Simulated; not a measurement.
# Formation energy of V_O(2) in HfO₂

An O vacancy (V_O(2)) in HfO₂ (P2₁/c), in a supercell of 96 atoms, by PBEsol, at geometries from r²SCAN. The number in brackets tells inequivalent sites apart, in the order of the run's input. Zero on the horizontal axis is the valence edge.

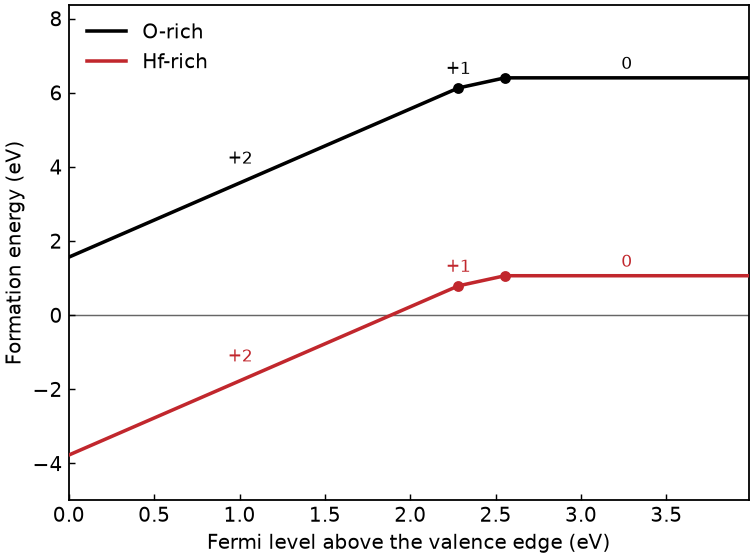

As the Fermi level rises through the gap, the lowest state goes +2 → +1 → 0. The transition levels are ε(+2/+1) = 2.28 eV and ε(+1/0) = 2.55 eV above the valence edge. ε(0/−1) lies less than 0.2 eV outside the gap, too little to rule it out inside. Going from O-rich to Hf-rich conditions lowers all formation energies by 5.34 eV and leaves the transition levels where they are. Under Hf-rich conditions the energy falls below zero for some positions of the Fermi level, where the crystal would take up the defect by itself. Each limit is set by that element alone; where another compound of these elements is stable, the true range is narrower. Charge states from +2 to −1 were run. The corrections for finite cell size reach 0.19 eV. PBEsol gives a gap of 3.98 eV, probably less than the measured one, and it can misplace deep levels by an eV or more.

Values given without a source come from calculations.

Measured cost of this study's runs, whether or not they are used above, on shared hosts:

| run | level | formula | atoms | charge | k-mesh | cutoff | hardware | wall time |
| --- | --- | --- | --- | --- | --- | --- | --- | --- |
| DFPT phonons | PBEsol | HfO2 | 12 | 0 | 5×5×5 | 420 eV | 1 × NVIDIA GB200 (shared by up to 2 runs) with 32 threads of Arm Neoverse V2 | 22 s |
| SCF | PBEsol, spin-polarised | Hf32O63 | 95 | -1 | 1×1×1 | 420 eV | 1 × NVIDIA GB200 (shared by up to 2 runs) with 32 threads of Arm Neoverse V2 | 3.8 s |
| SCF | PBEsol | Hf32O63 | 95 | 0 | 1×1×1 | 420 eV | 1 × NVIDIA GB200 (shared by up to 2 runs) with 32 threads of Arm Neoverse V2 | 2.8 s |
| SCF | PBEsol, spin-polarised | Hf32O63 | 95 | +1 | 1×1×1 | 420 eV | 1 × NVIDIA GB200 (shared by up to 2 runs) with 32 threads of Arm Neoverse V2 | 4.3 s |
| SCF | PBEsol | Hf32O63 | 95 | +2 | 1×1×1 | 420 eV | 1 × NVIDIA GB200 (shared by up to 2 runs) with 32 threads of Arm Neoverse V2 | 2.8 s |
| SCF and bands | PBEsol | HfO2 | 12 | 0 | 2×2×2 | 420 eV | 1 × NVIDIA GB200 (shared by up to 2 runs) with 32 threads of Arm Neoverse V2 | 7.5 s |
| place-levels (post-processing) | PBEsol | Hf32O63 | 95 | 0 | – | – | 32 threads of Arm Neoverse V2 | 0.26 s |

Each time is that of one step. Some steps read the files of earlier runs, which need not all be listed here.
